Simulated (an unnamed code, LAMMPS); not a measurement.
# An extra electron or hole in glassy Na2MgSi3O8 (112 atoms)

Does an extra electron or hole in glassy Na2MgSi3O8 (112 atoms) stay spread out, or do the atoms trap it?

Program: the unnamed code. Level of theory: Kohn-Sham DFT, RPBE, PAW (set soft_2), plane waves. Results are calculated unless marked as measured.

## Step 1: Set-up

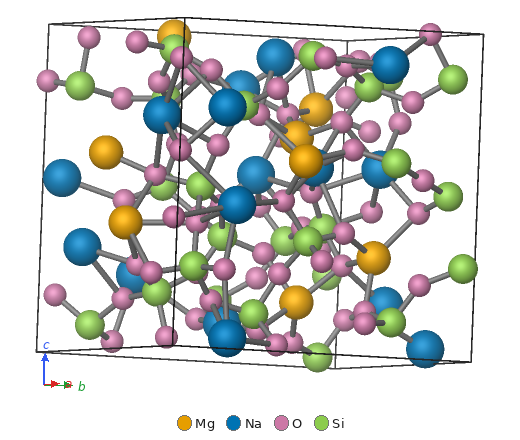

The starting structure, seen slightly off an axis (magnesium orange, sodium blue, oxygen pink, silicon green). Bonds to atoms that aren't drawn are left out. Some periodic images of atoms are drawn too.

The cell holds 112 atoms: 8 Mg, 16 Na, 64 O and 24 Si. Cell: a = 11.203 Å, b = 11.203 Å, c = 11.203 Å, α = 90.0°, β = 90.0°, γ = 90.0°. 112 atoms (8 Mg, 16 Na, 64 O, 24 Si) placed at random at 2.58 g/cm³, melted at 4500 K for 20 ps at fixed volume with the Morse and Coulomb pair potential with partial charges (Pedone, Malavasi, Menziani, Cormack and Segre, J. Phys. Chem. B 110, 11780 (2006)). Quenched from 4500 K to 300 K at 10 K/ps and fixed volume, held 20 ps at zero pressure.

Limits known from the start: The quench rate of 10 K/ps is orders of magnitude faster than experiment, which tends to freeze in extra defects. The starting topology of bonds comes from the classical model, and needn't be the one that DFT or experiment would give. Sampling is at Γ alone, for a cell whose shortest periodic width is 11 Å.

## Step 2: Single point at the start

The forces at the start show how far the geometry lies from a minimum of this functional.

Input file input.yaml:

```yaml
crystal:
  lattice:
    - [11.20281, 0.0, 0.0]
    - [0.0, 11.20281, 0.0]
    - [0.0, 0.0, 11.20281]
  atoms:
    - { symbol: Mg, position: [0.49289, 0.63857, 0.17389] }
    - { symbol: Mg, position: [0.56546, 0.0252, 0.3852] }
    - { symbol: Mg, position: [0.40186, 0.02516, 0.60196] }
    - { symbol: Mg, position: [0.23163, 0.79832, 0.77523] }
    - { symbol: Mg, position: [0.69733, 0.79846, 0.31259] }
    - { symbol: Mg, position: [0.48293, 0.62347, 0.6753] }
    - { symbol: Mg, position: [0.91562, 0.46092, 0.58757] }
    - { symbol: Mg, position: [0.09101, 0.37908, 0.97946] }
    - { symbol: Na, position: [0.92082, 0.19016, 0.73754] }
    - { symbol: Na, position: [0.26829, 0.58976, 0.56449] }
    - { symbol: Na, position: [0.47992, 0.93975, 0.17926] }
    - { symbol: Na, position: [0.6887, 0.59475, 0.5788] }
    - { symbol: Na, position: [0.99343, 0.6954, 0.89055] }
    - { symbol: Na, position: [0.1139, 0.01238, 0.52916] }
    - { symbol: Na, position: [0.84906, 0.25045, 0.03801] }
    - { symbol: Na, position: [0.15171, 0.58194, 0.82788] }
    - { symbol: Na, position: [0.65456, 0.09328, 0.71451] }
    - { symbol: Na, position: [0.60539, 0.85156, 0.58737] }
    - { symbol: Na, position: [0.0421, 0.30061, 0.25006] }
    - { symbol: Na, position: [0.69093, 0.98524, 0.04504] }
    - { symbol: Na, position: [0.89242, 0.24727, 0.44353] }
    - { symbol: Na, position: [0.4487, 0.55839, 0.91768] }
    - { symbol: Na, position: [0.28674, 0.01007, 0.31512] }
    - { symbol: Na, position: [0.31344, 0.47451, 0.10346] }
    - { symbol: O, position: [0.52339, 0.05961, 0.93826] }
    - { symbol: O, position: [0.18509, 0.05192, 0.95829] }
    - { symbol: O, position: [0.11528, 0.67438, 0.25728] }
    - { symbol: O, position: [0.26097, 0.4076, 0.4279] }
    - { symbol: O, position: [0.07644, 0.69258, 0.4782] }
    - { symbol: O, position: [0.27648, 0.31972, 0.64479] }
    - { symbol: O, position: [0.93142, 0.01942, 0.39466] }
    - { symbol: O, position: [0.37458, 0.20616, 0.82708] }
    - { symbol: O, position: [0.06017, 0.36267, 0.55152] }
    - { symbol: O, position: [0.66043, 0.21976, 0.3931] }
    - { symbol: O, position: [0.80458, 0.86088, 0.78889] }
    - { symbol: O, position: [0.32814, 0.66114, 0.75151] }
    - { symbol: O, position: [0.28732, 0.74265, 0.41077] }
    - { symbol: O, position: [0.10638, 0.88582, 0.35803] }
    - { symbol: O, position: [0.54539, 0.46546, 0.73676] }
    - { symbol: O, position: [0.61353, 0.83343, 0.91118] }
    - { symbol: O, position: [0.72945, 0.76073, 0.14604] }
    - { symbol: O, position: [0.79559, 0.44542, 0.46776] }
    - { symbol: O, position: [0.8141, 0.07807, 0.88578] }
    - { symbol: O, position: [0.85407, 0.22971, 0.24688] }
    - { symbol: O, position: [0.28677, 0.89554, 0.13687] }
    - { symbol: O, position: [0.88355, 0.87538, 0.99532] }
    - { symbol: O, position: [0.84696, 0.07115, 0.60288] }
    - { symbol: O, position: [0.63471, 0.70302, 0.72399] }
    - { symbol: O, position: [0.70673, 0.48113, 0.249] }
    - { symbol: O, position: [0.05709, 0.2256, 0.04274] }
    - { symbol: O, position: [0.78008, 0.65769, 0.37969] }
    - { symbol: O, position: [0.0155, 0.99743, 0.82656] }
    - { symbol: O, position: [0.91876, 0.85298, 0.54756] }
    - { symbol: O, position: [0.69435, 0.05879, 0.23189] }
    - { symbol: O, position: [0.05915, 0.02801, 0.1746] }
    - { symbol: O, position: [0.14304, 0.18978, 0.78045] }
    - { symbol: O, position: [0.5437, 0.48934, 0.08109] }
    - { symbol: O, position: [0.51609, 0.77526, 0.29222] }
    - { symbol: O, position: [0.44977, 0.12224, 0.26475] }
    - { symbol: O, position: [0.4943, 0.37546, 0.45659] }
    - { symbol: O, position: [0.90119, 0.62458, 0.62992] }
    - { symbol: O, position: [0.41097, 0.55956, 0.32099] }
    - { symbol: O, position: [0.10551, 0.48255, 0.12301] }
    - { symbol: O, position: [0.43421, 0.90431, 0.46436] }
    - { symbol: O, position: [0.22197, 0.38312, 0.86202] }
    - { symbol: O, position: [0.59594, 0.27846, 0.86256] }
    - { symbol: O, position: [0.16081, 0.78316, 0.95626] }
    - { symbol: O, position: [0.18482, 0.18996, 0.46853] }
    - { symbol: O, position: [0.93848, 0.66721, 0.10138] }
    - { symbol: O, position: [0.39186, 0.34805, 0.25227] }
    - { symbol: O, position: [0.35847, 0.68962, 0.05727] }
    - { symbol: O, position: [0.72389, 0.93063, 0.45561] }
    - { symbol: O, position: [0.37767, 0.87067, 0.9233] }
    - { symbol: O, position: [0.76707, 0.45299, 0.02955] }
    - { symbol: O, position: [0.64772, 0.28699, 0.63249] }
    - { symbol: O, position: [0.07489, 0.75435, 0.69532] }
    - { symbol: O, position: [0.93377, 0.5187, 0.28403] }
    - { symbol: O, position: [0.78186, 0.646, 0.88992] }
    [... 28 atom lines left out ...]
    - { symbol: Si, position: [0.79912, 0.53075, 0.34821] }
    - { symbol: Si, position: [0.88246, 0.95691, 0.86185] }
    - { symbol: Si, position: [0.99901, 0.96141, 0.28228] }
    - { symbol: Si, position: [0.83082, 0.51101, 0.91245] }
    - { symbol: Si, position: [0.64382, 0.37051, 0.7577] }
    - { symbol: Si, position: [0.7131, 0.19067, 0.25795] }
kpoints:
  mp_grid: { grid: [1, 1, 1] }
hamiltonian:
  xc: rpbe
scf:
  occupations: { method: fixed }
output:
  forces: true
```

On the command line:

```sh
$ dft run input.yaml --threads 4 --pin off --max-ram 8192MiB --backend cpu --events-out ev --progress --plain --runs-dir out
```

Numbers of over 12 decimals in the logs are rounded to 6 here.

Log:

```text
[...]
Pseudopotentials: kind: paw
Pseudopotential: Mg, paw, valence charge 10, recommended cutoff 420 eV (normal), Mg.paw
Pseudopotential: Na, paw, valence charge 9, recommended cutoff 420 eV (normal), Na.paw
Pseudopotential: O, paw, valence charge 6, recommended cutoff 420 eV (normal), O.paw
Pseudopotential: Si, paw, valence charge 4, recommended cutoff 420 eV (normal), Si.paw
[... 5 lines on functional and potentials left out ...]
Crystal: 112 atoms, lattice volume = 1405.986 Å³
Basis set: ecut = 420 eV, 27609 PW (Γ), exchange–correlation on 150×150×150 points (8 copies of the dense FFT grid, shifted against one another)
Bands: 464, of which v1, the nominal top of the filled ones, is band 352 counted from 1 (351 counted from 0)
Symmetry: 1 space group operations
Space group: P1 (ITA 1), of the structure as read, at distance tolerance 1.1e-4 Å
k-points: 1
[... 13 lines on functional and potentials left out ...]
Initial density: superposition of atomic densities (neutral atoms: chi_scale 0, normalization atom), corrected by the library's trained network
Initial wavefunctions: pseudopotential atomic-orbital guess
[...]
SCF iter   1: F=—  HF=-91109.898467 eV  |F-HF|=—  |Δ(HF+E_count)|=         —  Δρ=4.96e-3  dr2=4.51e-1  ethr=1.77e-3  ⟨swp⟩=5.0  Hψ=1586  notcnv=0  defer=110
preconditioner: auto → Resta (q_TF=auto, 2.431 Å⁻¹)  ε∞=2.8  [insulator: Δε(μ)=2.735 eV  Ē_g=18.305 eV  n_scr=340 (ndim 8)  ℏωp=24.4 eV  f_vac=0.105  ε∞_Penn≈2.8]
SCF iter   2: F=—  HF=-91109.810788 eV  |F-HF|=—  |Δ(HF+E_count)|=   8.77e-2  Δρ=2.50e-3  dr2=7.16e-2  ethr=6.41e-5  ⟨swp⟩=2.0  Hψ=671  notcnv=0  defer=110
SCF iter   3: F=—  HF=-91109.808173 eV  |F-HF|=—  |Δ(HF+E_count)|=   2.61e-3  Δρ=1.02e-3  dr2=2.22e-2  ethr=1.02e-5  ⟨swp⟩=2.0  Hψ=613  notcnv=0  defer=108
automatic band count: iteration 3 solves 462 bands in place of 464: the levels show a gap, and the empty bands left out lie too high to hold charge; the band table lists the bands solved (type scf.n_extra_bands for more)
SCF iter   4: F=—  HF=-91109.809581 eV  |F-HF|=—  |Δ(HF+E_count)|=   1.41e-3  Δρ=4.34e-4  dr2=2.60e-3  ethr=3.15e-6  ⟨swp⟩=3.0  Hψ=615  notcnv=0  defer=108
SCF iter   5: F=—  HF=-91109.810004 eV  |F-HF|=—  |Δ(HF+E_count)|=   4.23e-4  Δρ=1.78e-4  dr2=4.27e-4  ethr=3.69e-7  ⟨swp⟩=2.0  Hψ=662  notcnv=0  defer=108
[...]
SCF iter   9: F=—  HF=-91109.809307 eV  |F-HF|=—  |Δ(HF+E_count)|=   3.34e-6  Δρ=5.60e-6  dr2=3.71e-7  ethr=1.90e-10  ⟨swp⟩=2.0  Hψ=699  notcnv=0  defer=108
SCF iter  10: F=-91109.809307 eV  HF=-91109.809307 eV  |F-HF|=3.07e-8  |Δ(HF+E_count)|=   1.47e-7  Δρ=1.71e-6  dr2=3.74e-8  ethr=1.42e-11  ⟨swp⟩=3.0  Hψ=1476  notcnv=0
SCF 1 converged in 10 iterations: F = -91109.809307 eV  dr2 = 3.74e-8
[...]
SCF converged after 10 iterations
Free energy (F): -91109.809307 eV
Harris-Foulkes:  -91109.809307 eV  (|F-HF|=3.07e-8)
Internal energy: -91109.809307 eV  (E = F + TS)
E sigma→0 (E₀):  -91109.809307 eV
Fermi energy:    5.524191 eV
--- Per-component energies (eV) ---
[...]
Σ components = -91109.809307   (vs F -91109.809307, Δ=0.00e0)
--- Forces (eV/Å), atoms counted from 1 ---
  atom   1  Mg    -0.43300449     0.03728804    -0.12668005
  atom   2  Mg     0.15921989     1.41195832     0.61517807
  atom   3  Mg    -0.41517971    -0.95566452     1.10209605
  atom   4  Mg    -0.36154732     0.54560741    -0.19980878
[...]
atom 112  Si     3.03157858     4.34779059     0.10943508
  max |Σ_I F_I| component: 2.60e-4 eV/Å
```

Elapsed: 6.5 s, on 4 threads of AMD EPYC 9R45, shared host; peak memory 1.9 GiB.

The column dr2 measures how far the density is from self-consistency, as an energy; F and HF (Harris–Foulkes) agree once it is small.

The r.m.s. force at the start is 1.4 eV/Å.

## Step 3: Relaxation

With the cell held, the atoms are moved downhill towards a nearby minimum.

Input file input.yaml:

```yaml
crystal:
  lattice:
    - [11.20281, 0.0, 0.0]
    - [0.0, 11.20281, 0.0]
    - [0.0, 0.0, 11.20281]
  atoms:
    [... the 112 atom lines of step 2 ...]
kpoints:
  mp_grid: { grid: [1, 1, 1] }
hamiltonian:
  xc: rpbe
scf:
  occupations: { method: fixed }
output:
  forces: true
relax:
  f_tol: 0.05
  max_steps: 120
```

Log:

```text
[...]
Crystal: 112 atoms, lattice volume = 1405.986 Å³
Basis set: ecut = 420 eV, 27609 PW (Γ), exchange–correlation on 150×150×150 points (8 copies of the dense FFT grid, shifted against one another)
Bands: 464, of which v1, the nominal top of the filled ones, is band 352 counted from 1 (351 counted from 0)
Symmetry: 1 space group operations
[...]
k-points: 1
[...]
SCF iter   1: F=—  HF=-91109.898468 eV  |F-HF|=—  |Δ(HF+E_count)|=         —  Δρ=4.96e-3  dr2=4.51e-1  ethr=1.77e-3  ⟨swp⟩=5.0  Hψ=1586  notcnv=0  defer=110
[...]
SCF iter   7: F=-91109.809300 eV  HF=-91109.809294 eV  |F-HF|=6.02e-6  |Δ(HF+E_count)|=   6.43e-5  Δρ=2.95e-5  dr2=1.15e-5  ethr=8.88e-9  ⟨swp⟩=4.0  Hψ=1473  notcnv=0
SCF 1 converged in 7 iterations: F = -91109.809300 eV  dr2 = 1.15e-5
[...]
relax step   1: F+E_penalty+E_count = -91109.80930021 eV  Δ(F+E_penalty+E_count) = +0.000e0 eV  max|allowed force component| = 6.487e0 eV/Å  Δτ_max = 0.0000 Å  (7 SCF iters, dr2 threshold 6.25e-5 eV, accepted)
[... from here on, the SCF cycles and remarks between the steps are left out ...]
relax step   2: F+E_penalty+E_count = -91115.90799353 eV  Δ(F+E_penalty+E_count) = -6.099e0 eV  max|allowed force component| = 3.358e0 eV/Å  Δτ_max = 0.1947 Å  (6 SCF iters, dr2 threshold 1.00e-4 eV, accepted)
relax step   3: F+E_penalty+E_count = -91119.42970225 eV  Δ(F+E_penalty+E_count) = -3.522e0 eV  max|allowed force component| = 9.978e-1 eV/Å  Δτ_max = 0.1935 Å  (8 SCF iters, dr2 threshold 1.00e-4 eV, accepted)
relax step   4: F+E_penalty+E_count = -91119.97315665 eV  Δ(F+E_penalty+E_count) = -5.435e-1 eV  max|allowed force component| = 6.722e-1 eV/Å  Δτ_max = 0.2000 Å  (6 SCF iters, dr2 threshold 8.79e-5 eV, accepted)
relax step   5: F+E_penalty+E_count = -91120.42403487 eV  Δ(F+E_penalty+E_count) = -4.509e-1 eV  max|allowed force component| = 2.529e-1 eV/Å  Δτ_max = 0.1952 Å  (7 SCF iters, dr2 threshold 3.99e-5 eV, accepted)
relax step   6: F+E_penalty+E_count = -91120.62495447 eV  Δ(F+E_penalty+E_count) = -2.009e-1 eV  max|allowed force component| = 2.430e-1 eV/Å  Δτ_max = 0.2000 Å  (7 SCF iters, dr2 threshold 9.06e-6 eV, accepted)
relax step   7: F+E_penalty+E_count = -91120.78278010 eV  Δ(F+E_penalty+E_count) = -1.578e-1 eV  max|allowed force component| = 3.685e-1 eV/Å  Δτ_max = 0.1964 Å  (7 SCF iters, dr2 threshold 8.36e-6 eV, accepted)
relax step   8: F+E_penalty+E_count = -91120.91442899 eV  Δ(F+E_penalty+E_count) = -1.316e-1 eV  max|allowed force component| = 1.541e-1 eV/Å  Δτ_max = 0.2000 Å  (6 SCF iters, dr2 threshold 1.00e-4 eV, accepted)
relax step   9: F+E_penalty+E_count = -91120.94922912 eV  Δ(F+E_penalty+E_count) = -3.480e-2 eV  max|allowed force component| = 2.139e-1 eV/Å  Δτ_max = 0.1905 Å  (8 SCF iters, dr2 threshold 4.15e-6 eV, accepted)
relax step  10: F+E_penalty+E_count = -91120.99317051 eV  Δ(F+E_penalty+E_count) = -4.394e-2 eV  max|allowed force component| = 1.278e-1 eV/Å  Δτ_max = 0.1919 Å  (7 SCF iters, dr2 threshold 7.99e-6 eV, accepted)
relax step  11: F+E_penalty+E_count = -91120.99308115 eV  Δ(F+E_penalty+E_count) = +8.935e-5 eV  max|allowed force component| = 1.383e-1 eV/Å  Δτ_max = 0.0366 Å  (6 SCF iters, dr2 threshold 5.83e-6 eV, rejected (line search))
relax step  12: F+E_penalty+E_count = -91120.99317347 eV  Δ(F+E_penalty+E_count) = -2.966e-6 eV  max|allowed force component| = 1.277e-1 eV/Å  Δτ_max = 0.0000 Å  (9 SCF iters, accepted)
relax step  13: F+E_penalty+E_count = -91120.99307989 eV  Δ(F+E_penalty+E_count) = +9.358e-5 eV  max|allowed force component| = 1.390e-1 eV/Å  Δτ_max = 0.0365 Å  (6 SCF iters, dr2 threshold 5.82e-6 eV, rejected (line search))
relax step  14: F+E_penalty+E_count = -91121.00247613 eV  Δ(F+E_penalty+E_count) = -9.303e-3 eV  max|allowed force component| = 4.633e-2 eV/Å  Δτ_max = 0.0183 Å  (8 SCF iters, accepted)
SCF converged after 8 iterations
Free energy (F): -91121.002476 eV
[...]
Internal energy: -91121.002476 eV  (E = F + TS)
E sigma→0 (E₀):  -91121.002476 eV
Fermi energy:    5.193941 eV
[...]
Σ components = -91121.002476   (vs F -91121.002476, Δ=0.00e0)
--- Forces (eV/Å), atoms counted from 1 ---
  atom   1  Mg     0.02066729     0.02068561     0.00612600
  atom   2  Mg    -0.00328869    -0.00275137     0.00886235
  atom   3  Mg     0.00650065     0.00119643    -0.01083396
  atom   4  Mg     0.00790788    -0.01742771     0.00856451
[...]
atom 112  Si     0.01308401     0.00810018    -0.00328128
  max |Σ_I F_I| component: 2.39e-4 eV/Å
--- Relaxed structure (14 steps of the walk, 12 accepted, 0 SCFs on fresh bases) ---
  F+E_penalty+E_count = -91121.00247613 eV   max|allowed force component| = 4.633e-2 eV/Å
  atoms:
    - { symbol: Mg, position: [0.491970, 0.629128, 0.192257] }
    - { symbol: Mg, position: [0.562609, 0.046047, 0.379976] }
    - { symbol: Mg, position: [0.375520, 0.044707, 0.606821] }
    - { symbol: Mg, position: [0.246185, 0.794869, 0.783253] }
[...]
- { symbol: Si, position: [0.719103, 0.201624, 0.257022] }
```

Wall time 66 s (4 threads); peak memory 1.9 GiB; 4.1 min of CPU time.

The relaxation converged after 14 steps, 11.2 eV below its start, with a largest force component of 0.046 eV/Å.

[end of part 1 of 4]

[Logs are printed without paths, hosts, clocks, repeated set-up lines and the standing remarks that a program may print on its own settings, such as how far it seeks lower states.]

[Hosts, paths, dates, database ids (printed as entryN), source tags and the programs' standing remarks are cut or masked in the printed files.]
